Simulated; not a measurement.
# Spin-resolved density of states of 1T-MnCl₂ bilayer

1T-MnCl₂ bilayer, with a = 3.686 Å in the plane. Computed with r²SCAN (a plane-wave cutoff of 500 eV and 12 × 12 × 1 k-points). Moments: Mn 4.5 μB, all in one direction. Other orders can lie lower. The curves are smoothed (Gaussian, σ = 0.1 eV).

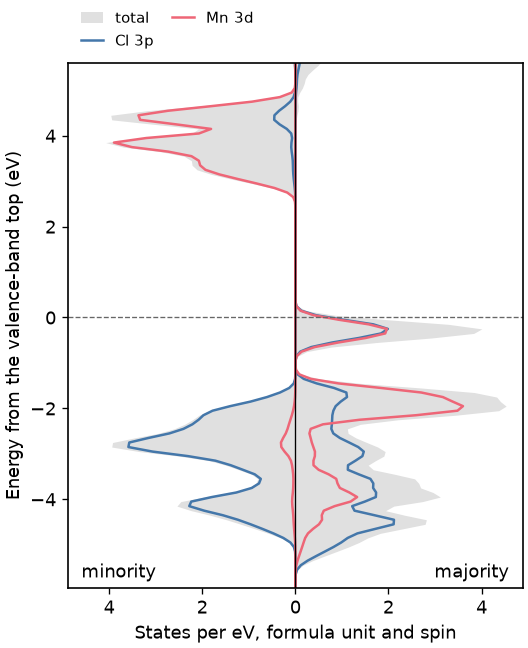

Filled majority states outnumber filled minority ones by 5.00 per formula unit: that is the net spin moment in μB. The gap is 2.8 eV wide, both spins counted. Averaged over filled and empty states, the Mn 3d states of the two spins are centred at −2.2 and 3.4 eV, an exchange splitting of 5.6 eV.

r²SCAN as a rule gives too small a gap.

Cost of the run (SCF, states at listed k-points, fields at the nuclei and DOS, r2SCAN, spin-polarised, MnCl2, 6 atoms, k-mesh 12×12×1, cutoff 500 eV): 20 s of wall time on 4 threads of Intel Xeon 6975P-C (Granite Rapids), shared host.
